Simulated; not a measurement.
Run report: CH5NOSi, molecular dynamics (part 1 of 2)

- system: CH5NOSi
- method: RKS revPBE/def2-SVP

The geometry comes from this level: PBE0-D4/def2-TZVP. Figures and captions count atoms from 1; the log counts them from 0 in places.

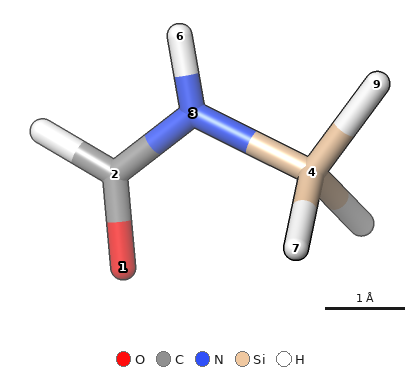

Figure 1. The structure as given in the input (stick view, seen at a tilt; atoms are numbered from 1 in the order of the input). Bond lengths as drawn: C–H 1.11 Å, C–N 1.36 Å, C–O 1.21 Å, H–N 1.01 Å, H–Si 1.48 to 1.49 Å and N–Si 1.76 Å.

## Summary

| quantity | value |
| --- | --- |
| outcome | finished |
| mean temperature over the second half | 340 K |
| trajectory | 20 steps, 20 fs |
| ensemble | nve |
| temperature in the input | 700 K |
| time step | 1 fs |
| potential energy (last step) | −12524.3888 eV |
| SCF solution under orbital rotations (last step) | stable |
| largest force (length of the vector) (last step) | 1.927 eV/Å |
| dipole moment (last step) | 3.06 D |
| hardware | 2 threads of Arm Neoverse V2, 23 GiB of memory available, shared host |
| wall time | 25 s (CPU time 48 s) |
| peak memory | 0.12 GiB |

## Remarks

So short a trajectory is not equilibrated.

## The input
```yaml
crystal:
  periodic: [false, false, false]
  atoms:
    - {symbol: O, position_ang: [0.374706, -0.120303, -1.938641]}
    - {symbol: C, position_ang: [0.765390, 0.654892, -1.096243]}
    - {symbol: N, position_ang: [0.394299, 0.566186, 0.205350]}
    - {symbol: Si, position_ang: [-0.697657, -0.724280, 0.694811]}
    - {symbol: H, position_ang: [1.451866, 1.489598, -1.328086]}
    - {symbol: H, position_ang: [0.765338, 1.252378, 0.842760]}
    - {symbol: H, position_ang: [-1.999785, -0.604572, 0.002169]}
    - {symbol: H, position_ang: [-0.090853, -2.050974, 0.447287]}
    - {symbol: H, position_ang: [-0.874804, -0.509124, 2.153492]}
basis:
  gaussian: {orbitals: def2-SVP}
hamiltonian: {xc: {name: revPBE}}
md: {timestep: 1 fs, n_steps: 20, ensemble: nve, temperature: 700, initial_velocities: maxwell_boltzmann, seed: 420}
```

Launched with:
```bash
dft run in.yaml --threads 2 --pin off --events-out ev --progress --plain --max-ram 4352MiB
```

## What the program printed
```
Functional definition: revPBE
  name "revPBE"
  cite "Zhang & Yang, Phys. Rev. Lett. 80, 890 (1998) doi:10.1103/PhysRevLett.80.890"
  cite "Perdew, Burke & Ernzerhof, Phys. Rev. Lett. 77, 3865 (1996) doi:10.1103/PhysRevLett.77.3865"
  parameter kappa = 1.245
  parameter beta = 0.06672455060314922
  exchange = pbe_x(kappa = kappa, mu = beta*pi^2/3)
  correlation = pbe_c(beta = beta)
959 factors; their error is unknown
mean field evaluation 1: about -12518.0588 eV, gradient 5.8e1 eV
mean field evaluation 2: about -12493.9711 eV, gradient 1.2e2 eV
mean field evaluation 4: about -12524.4135 eV, gradient 1.3e1 eV
mean field evaluation 8: about -12524.7752 eV, gradient 1.9e-1 eV
mean field evaluation 16: about -12524.7125 eV, gradient 1.1e-4 eV
mean field -12524.71245337 eV, -460.2746931065 hartree, gradient 1.7e-5 eV, S^2 0.000000; 0 other end points of the search recorded, 0 dependent functions left out
the calculation of the forces begins
reference -12524.71249090 eV, -460.2746944854 hartree; 20, 20 occupied and 65, 65 virtual orbitals, 959 factors
md step     0: t =     0.00 fs  T =   700.0 K  F+E_penalty+E_count = -12524.71245337 eV  E_kin = 0.633374 eV  conserved = -12524.07907938 eV  (27 SCF iters)
these checks for a lower state are left out or cut short: starts, cluster_reference, orbital_swaps, neighbouring_geometries, increment
959 factors; their error is unknown
mean field -12524.69247525 eV, -460.2739589241 hartree, gradient 1.9e-5 eV, S^2 0.000000; 0 other end points of the search recorded, 0 dependent functions left out
[... from here on the field's lines of each further geometry are left out, up to the last ...]
md step     1: t =     1.00 fs  T =   677.3 K  F+E_penalty+E_count = -12524.69247525 eV  E_kin = 0.612802 eV  conserved = -12524.07967335 eV  (30 SCF iters)
md step     2: t =     2.00 fs  T =   583.1 K  F+E_penalty+E_count = -12524.60480734 eV  E_kin = 0.527580 eV  conserved = -12524.07722780 eV  (31 SCF iters)
md step     3: t =     3.00 fs  T =   455.7 K  F+E_penalty+E_count = -12524.48618273 eV  E_kin = 0.412286 eV  conserved = -12524.07389628 eV  (31 SCF iters)
md step     4: t =     4.00 fs  T =   348.7 K  F+E_penalty+E_count = -12524.38748827 eV  E_kin = 0.315500 eV  conserved = -12524.07198865 eV  (31 SCF iters)
md step     5: t =     5.00 fs  T =   294.3 K  F+E_penalty+E_count = -12524.33853513 eV  E_kin = 0.266308 eV  conserved = -12524.07222715 eV  (32 SCF iters)
md step     6: t =     6.00 fs  T =   290.5 K  F+E_penalty+E_count = -12524.33646482 eV  E_kin = 0.262861 eV  conserved = -12524.07360410 eV  (31 SCF iters)
md step     7: t =     7.00 fs  T =   316.0 K  F+E_penalty+E_count = -12524.36061302 eV  E_kin = 0.285902 eV  conserved = -12524.07471078 eV  (31 SCF iters)
md step     8: t =     8.00 fs  T =   349.9 K  F+E_penalty+E_count = -12524.39247948 eV  E_kin = 0.316583 eV  conserved = -12524.07589675 eV  (31 SCF iters)
md step     9: t =     9.00 fs  T =   369.2 K  F+E_penalty+E_count = -12524.41197319 eV  E_kin = 0.334039 eV  conserved = -12524.07793408 eV  (31 SCF iters)
md step    10: t =    10.00 fs  T =   344.5 K  F+E_penalty+E_count = -12524.39035043 eV  E_kin = 0.311742 eV  conserved = -12524.07860836 eV  (31 SCF iters)
md step    11: t =    11.00 fs  T =   271.4 K  F+E_penalty+E_count = -12524.32136697 eV  E_kin = 0.245566 eV  conserved = -12524.07580084 eV  (31 SCF iters)
md step    12: t =    12.00 fs  T =   196.6 K  F+E_penalty+E_count = -12524.24937103 eV  E_kin = 0.177869 eV  conserved = -12524.07150221 eV  (31 SCF iters)
md step    13: t =    13.00 fs  T =   186.7 K  F+E_penalty+E_count = -12524.23895365 eV  E_kin = 0.168921 eV  conserved = -12524.07003303 eV  (31 SCF iters)
md step    14: t =    14.00 fs  T =   263.3 K  F+E_penalty+E_count = -12524.31146912 eV  E_kin = 0.238256 eV  conserved = -12524.07321275 eV  (31 SCF iters)
md step    15: t =    15.00 fs  T =   377.6 K  F+E_penalty+E_count = -12524.41950581 eV  E_kin = 0.341618 eV  conserved = -12524.07788808 eV  (30 SCF iters)
md step    16: t =    16.00 fs  T =   456.7 K  F+E_penalty+E_count = -12524.49281025 eV  E_kin = 0.413201 eV  conserved = -12524.07960934 eV  (31 SCF iters)
md step    17: t =    17.00 fs  T =   469.8 K  F+E_penalty+E_count = -12524.50293303 eV  E_kin = 0.425063 eV  conserved = -12524.07787037 eV  (29 SCF iters)
md step    18: t =    18.00 fs  T =   437.8 K  F+E_penalty+E_count = -12524.47199523 eV  E_kin = 0.396126 eV  conserved = -12524.07586967 eV  (31 SCF iters)
md step    19: t =    19.00 fs  T =   391.4 K  F+E_penalty+E_count = -12524.42920555 eV  E_kin = 0.354140 eV  conserved = -12524.07506556 eV  (32 SCF iters)
the calculation of the forces begins
reference -12524.38881479 eV, -460.2627996080 hartree; 20, 20 occupied and 65, 65 virtual orbitals, 959 factors
959 factors; their error is unknown
mean field evaluation 192: about -12524.3888 eV, gradient 2.2e-2 eV
mean field -12524.38877666 eV, -460.2627982068 hartree, gradient 2.7e-5 eV, S^2 0.000000; 1 other end points of the search recorded, 0 dependent functions left out
the calculation of the forces begins
reference -12524.38881479 eV, -460.2627996080 hartree; 20, 20 occupied and 65, 65 virtual orbitals, 959 factors
md step    20: t =    20.00 fs  T =   347.7 K  F+E_penalty+E_count = -12524.38877666 eV  E_kin = 0.314596 eV  conserved = -12524.07418051 eV  (29 SCF iters)
```

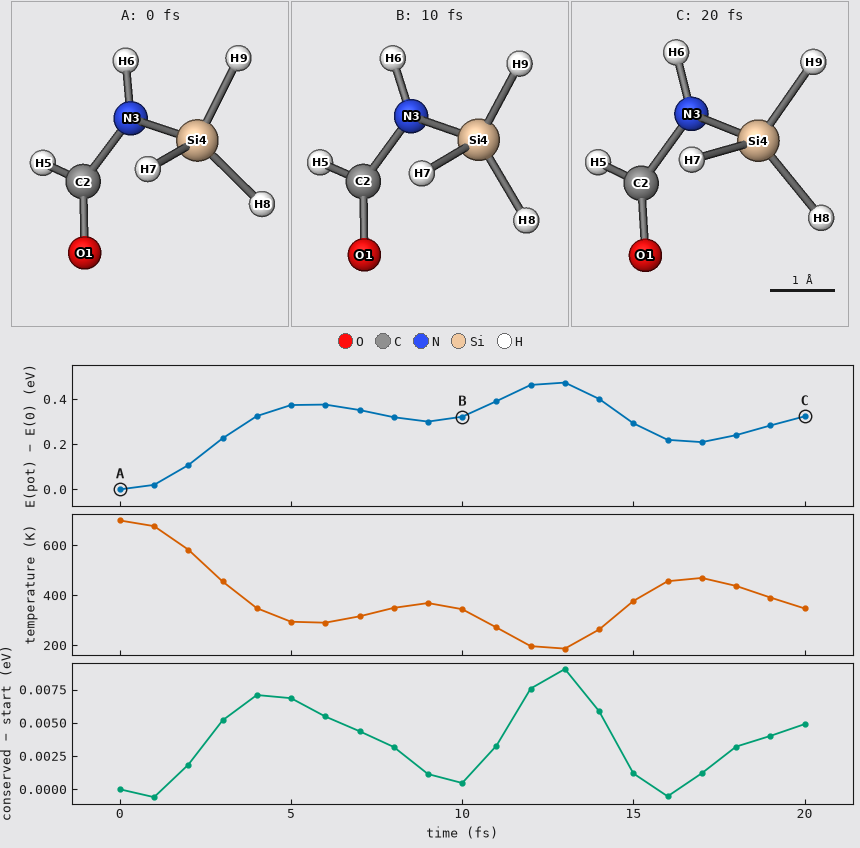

Figure 2. Frames of the molecular dynamics (ball-and-stick, seen at a tilt) above the curves, on which the letters mark them. The trajectory kept here has 21 frames over 20 fs. The temperature starts at 700 K, ranges from 187 to 700 K and averages 340 K over the second half. The potential energy ends 0.324 eV above its first value. The conserved quantity stays within 0.0096 eV. After an unweighted best fit of the last frame on the first, the root-mean-square displacement is 0.17 Å.

```
Total energy: -12524.38881479 eV, -460.2627996080 hartree
Atom 0 at     0.381829    -0.155598    -1.963722 Å, force    -0.022959    -0.046519     0.281722 eV/Å
Atom 1 at     0.752574     0.665896    -1.139806 Å, force     0.176064     0.780998     1.752457 eV/Å
Atom 2 at     0.453318     0.618186     0.257262 Å, force    -0.537458    -1.158743    -1.069576 eV/Å
Atom 3 at    -0.712524    -0.740849     0.705879 Å, force    -0.038796    -0.322729    -0.085065 eV/Å
Atom 4 at     1.407614     1.558688    -1.369788 Å, force    -0.097131    -0.094971    -0.214815 eV/Å
Atom 5 at     0.598147     1.436325     0.866233 Å, force     0.248267    -0.132523    -0.370166 eV/Å
Atom 6 at    -2.016387    -0.320579    -0.033007 Å, force     0.548153    -0.618796     0.436750 eV/Å
Atom 7 at    -0.104778    -2.172874     0.276300 Å, force    -0.661731     1.426210     0.414910 eV/Å
Atom 8 at    -0.999080    -0.756084     2.265320 Å, force     0.385590     0.167072    -1.146216 eV/Å
Dipole moment:     0.076621     0.375935     0.508595 e Å
```

## Trajectory as extended XYZ (Å, eV, eV/Å), 21 frames, from step=0 to step=20
```
9
Properties=species:S:1:pos:R:3:forces:R:3 step=0 time_fs=0.0 energy=-12524.71245 temperature=700.0
O     0.3747   -0.1203   -1.9386   -0.4875  -1.0139  -1.2015
C     0.7654    0.6549   -1.0962    0.3002   0.4523   0.1796
N     0.3943    0.5662    0.2054    0.0696   0.1898   0.3184
Si   -0.6977   -0.7243    0.6948   -0.3227  -0.3788   0.1528
H     1.4519    1.4896   -1.3281    0.4565   0.5725  -0.0965
H     0.7653    1.2524    0.8428    0.2599   0.4973   0.5008
H    -1.9998   -0.6046    0.0022   -0.3457   0.0007  -0.1513
H    -0.0909   -2.0510    0.4473    0.1229  -0.3544  -0.0420
H    -0.8748   -0.5091    2.1535   -0.0531   0.0344   0.3397
9
Properties=species:S:1:pos:R:3:forces:R:3 step=1 time_fs=1.0 energy=-12524.69247 temperature=677.3
O     0.3766   -0.1169   -1.9356   -0.8166  -1.7362  -1.8762
C     0.7619    0.6478   -1.0986    0.6985   1.2567   0.6442
N     0.3949    0.5668    0.2044    0.3205   0.6081   0.8826
Si   -0.6944   -0.7231    0.6975   -0.6696  -0.8249   0.1556
H     1.4432    1.4894   -1.3384    0.4227   0.5308  -0.0204
H     0.7584    1.2862    0.8341    0.0053  -0.0173   0.1011
H    -2.0032   -0.6063   -0.0274   -0.0554   0.0316   0.0591
H    -0.1220   -2.0901    0.3880   -0.0003   0.2116   0.1945
H    -0.9137   -0.5134    2.1787    0.0947  -0.0604  -0.1405
9
Properties=species:S:1:pos:R:3:forces:R:3 step=2 time_fs=2.0 energy=-12524.60481 temperature=583.1
O     0.3780   -0.1145   -1.9336   -1.0757  -2.3190  -2.4114
C     0.7590    0.6417   -1.1005    1.1166   2.0473   0.9796
N     0.3958    0.5679    0.2041    0.5432   1.0222   1.3574
Si   -0.6913   -0.7222    0.7002   -1.0345  -1.2101   0.0934
H     1.4385    1.4943   -1.3490    0.2866   0.3579   0.0879
H     0.7516    1.3199    0.8264   -0.2165  -0.5268  -0.2531
H    -2.0071   -0.6077   -0.0564    0.2079   0.0618   0.2641
H    -0.1531   -2.1272    0.3305   -0.0691   0.7002   0.4339
H    -0.9517   -0.5182    2.2026    0.2415  -0.1336  -0.5517
9
Properties=species:S:1:pos:R:3:forces:R:3 step=3 time_fs=3.0 energy=-12524.48618 temperature=455.7
O     0.3787   -0.1136   -1.9331   -1.2130  -2.6593  -2.6990
C     0.7570    0.6372   -1.1015    1.4349   2.6412   1.1153
N     0.3970    0.5696    0.2048    0.6604   1.2495   1.5960
Si   -0.6886   -0.7217    0.7030   -1.3691  -1.4821  -0.0307
H     1.4366    1.5027   -1.3587    0.1105   0.1280   0.2019
H     0.7427    1.3485    0.8163   -0.3276  -0.8456  -0.4210
H    -2.0090   -0.6085   -0.0829    0.4057   0.0938   0.4368
H    -0.1849   -2.1577    0.2772   -0.0747   1.0553   0.6481
H    -0.9874   -0.5243    2.2211    0.3729  -0.1808  -0.8474
9
Properties=species:S:1:pos:R:3:forces:R:3 step=4 time_fs=4.0 energy=-12524.38749 temperature=348.7
O     0.3788   -0.1142   -1.9342   -1.1963  -2.6924  -2.6684
C     0.7561    0.6349   -1.1017    1.5609   2.8969   1.0120
N     0.3987    0.5723    0.2065    0.6537   1.2052   1.5571
Si   -0.6864   -0.7217    0.7057   -1.6332  -1.6280  -0.2030
H     1.4358    1.5123   -1.3665   -0.0475  -0.0856   0.2953
H     0.7306    1.3690    0.8021   -0.3101  -0.8878  -0.3626
H    -2.0070   -0.6084   -0.1052    0.5206   0.1286   0.5617
H    -0.2174   -2.1780    0.2301   -0.0271   1.2668   0.8210
H    -1.0196   -0.5321    2.2316    0.4791  -0.2037  -1.0133
9
Properties=species:S:1:pos:R:3:forces:R:3 step=5 time_fs=5.0 energy=-12524.33854 temperature=294.3
O     0.3781   -0.1165   -1.9369   -1.0260  -2.4174  -2.3175
C     0.7565    0.6349   -1.1010    1.4606   2.7649   0.6855
N     0.4008    0.5757    0.2093    0.5347   0.8690   1.2575
Si   -0.6847   -0.7223    0.7084   -1.8014  -1.6521  -0.4096
H     1.4345    1.5210   -1.3715   -0.1511  -0.2335   0.3497
H     0.7156    1.3810    0.7845   -0.1783  -0.6343  -0.0925
H    -2.0001   -0.6071   -0.1222    0.5477   0.1663   0.6310
H    -0.2502   -2.1862    0.1908    0.0603   1.3429   0.9451
H    -1.0471   -0.5419    2.2324    0.5535  -0.2059  -1.0492
```
